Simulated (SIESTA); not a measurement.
## A series of single points on MgI2

System: MgI2 (3 atoms in the cell).
Method: Kohn-Sham DFT of a periodic cell, LDA, PseudoDojo 0.4 standard, converted to PSML, no spin polarisation (SIESTA 5.4.2).

The 7 runs differ only in the geometry, by an even scaling of the cell at fixed fractional positions. The structure derives from an entry of the Crystallography Open Database.

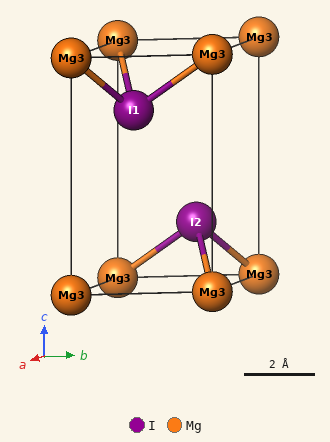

Figure 1. The structure of run 4 (ball-and-stick view of the cell of the calculation, seen slightly off an axis; atoms are numbered from 1 in the order of the input). An atom can appear more than once, as a periodic image.

## Input of run 4
```
SystemName                      MgI2
SystemLabel                     MgI2
NumberOfSpecies                 2
NumberOfAtoms                   3
%block ChemicalSpeciesLabel
  1  53 I
  2  12 Mg
%endblock ChemicalSpeciesLabel

LatticeConstant                 1.0 Ang
%block LatticeVectors
     4.1400000000     0.0000000000     0.0000000000
    -2.0700000000     3.5853451717     0.0000000000
     0.0000000000     0.0000000000     6.8800000000
%endblock LatticeVectors
AtomicCoordinatesFormat         Fractional
%block AtomicCoordinatesAndAtomicSpecies
     0.6666666667     0.3333333333     0.7500000000  1  I
     0.3333333333     0.6666666667     0.2500000000  1  I
     0.0000000000     0.0000000000     0.0000000000  2  Mg
%endblock AtomicCoordinatesAndAtomicSpecies

%block kgrid.MonkhorstPack
    8   0   0  0.0
    0   8   0  0.0
    0   0   4  0.0
%endblock kgrid.MonkhorstPack
XC.Functional                   LDA
XC.Authors                      PW92
PAO.BasisSize                   DZP
PAO.EnergyShift                 0.003 Ry
Mesh.Cutoff                     800 Ry
OccupationFunction              FD
ElectronicTemperature           0.05 eV
MaxSCFIterations                120
SCF.MustConverge                false
SCF.Mixer.Method                Pulay
SCF.Mixer.Weight                0.25
SCF.Mixer.History               8
SCF.DM.Tolerance                5.0e-05
SCF.H.Tolerance                 1.0e-03 eV
WriteForces                     true
Charge.Mulliken                 end
BandLinesScale                  ReciprocalLatticeVectors
%block BandLines
    1    0.000000   0.000000   0.000000  \Gamma
   11    0.500000   0.000000   0.000000  M
    7    0.333333   0.333333   0.000000  K
   13    0.000000   0.000000   0.000000  \Gamma
    6    0.000000   0.000000   0.500000  A
   11    0.500000   0.000000   0.500000  L
    7    0.333333   0.333333   0.500000  H
   13    0.000000   0.000000   0.500000  A
    1    0.500000   0.000000   0.500000  L
    6    0.500000   0.000000   0.000000  M
    1    0.333333   0.333333   0.000000  K
    6    0.333333   0.333333   0.500000  H
%endblock BandLines
%block PAO.Basis
  Mg 4
  n=2 0 2
    2.614 0.000
  n=3 0 2
    8.196 0.000
  n=2 1 2
    2.949 0.000
  n=3 1 1
    8.196
%endblock PAO.Basis
```

Command:
```bash
siesta MgI2.fdf > MgI2.out 2>&1
```

Run 2 has the same physical settings and fractional positions; its lattice vectors (Å) are:
```
   4.084047    0.000000    0.000000
  -2.042024    3.536889    0.000000
   0.000000    0.000000    6.787016
```

## Results, with one run withheld

| run | volume per atom (Å³) | free energy per atom, from the lowest run given (meV) | pressure (GPa) | gap on the mesh (eV) |
| --- | --- | --- | --- | --- |
| 1 | 31.998 | 0.73 | 0.87 | 3.46 |
| 2 | 32.679 | ? | ? | ? |
| 3 | 33.360 | 0.00 | −0.63 | 3.42 |
| 4 | 34.041 | 4.07 | −1.26 | 3.39 |
| 5 | 34.722 | 10.67 | −1.82 | 3.36 |
| 6 | 35.402 | 19.53 | −2.33 | 3.33 |
| 7 | 36.083 | 30.41 | −2.78 | 3.30 |

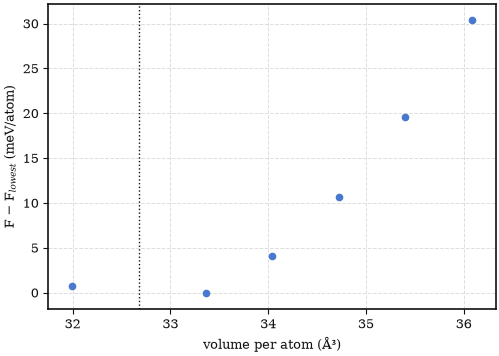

Figure 2. Free energy per atom of the runs given; the dotted line marks run 2.

Estimate the energy of run 2 from the others.

A cubic polynomial in V^(−2/3) (the Birch–Murnaghan form), fitted to the 6 runs given, misses them by under 0.01 meV per atom. With x = V^(−2/3) − 0.09487 Å⁻², it reads F = 5.5895 − 4805.8 x + 8.3905e+05 x² + 2.1596e+06 x³ (meV per atom). At run 2 it gives −1.23 meV per atom, and the run itself gives −1.23. The slope of the fit gives a pressure −dF/dV of 0.07 GPa there, and the run prints 0.08 GPa. The fit has its minimum at 32.745 Å³ per atom, where V d²F/dV² gives 35.6 GPa. Cell shape and fractional positions are held, so this is the stiffness under even scaling; the relaxed bulk modulus wasn't computed and can be far lower in a crystal of layers, chains or molecules like this one. The gap on the mesh goes, without turning, from 3.46 eV in run 1 to 3.30 eV in run 7; run 2 has 3.44 eV. These are gaps of this functional on this mesh, which can miss the band edges; they aren't the measured gap.

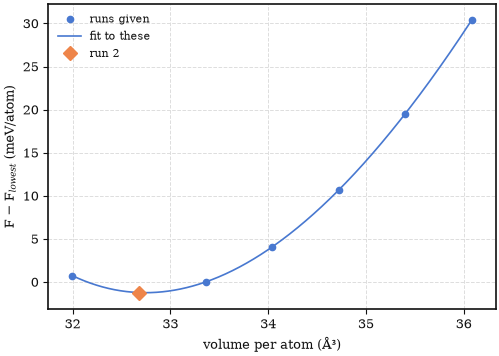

Figure 3. The fit and the withheld run.

## Some lines of the output (run 2)
```
[...]
outcell: Cell volume (Ang**3)        :     98.0372
stepf: Fermi-Dirac step function
siesta: Etot    =     -2323.329089
siesta: FreeEng =     -2323.329089
        iscf     Eharris(eV)        E_KS(eV)     FreeEng(eV)     dDmax    Ef(eV) dHmax(eV)
siesta: E_KS(eV) =            -2323.7229
siesta: E_KS - E_eggbox =     -2323.7229
siesta: Etot    =     -2323.722896
siesta: FreeEng =     -2323.722896
siesta:         Fermi =      -4.645817
siesta: Cell volume =         98.037219 Ang**3
    Orbital volume contribution        =           2.449240 eV
```

Notes: Points of doubt noted for this run: mulliken charges of long orbitals. With a small basis of atomic orbitals these values can differ much from converged plane-wave results.

Wall times with 3 atoms in the input: LDA single point (6 runs), 23 to 26 s each; LDA band structure, 25 s. They ran on one thread of Arm Neoverse V1. Launch command of the longest: `siesta < MgI2.fdf > MgI2.out 2>&1`. The times give a sense of scale, and aren't a controlled comparison. The hosts were shared, so the times are rough.
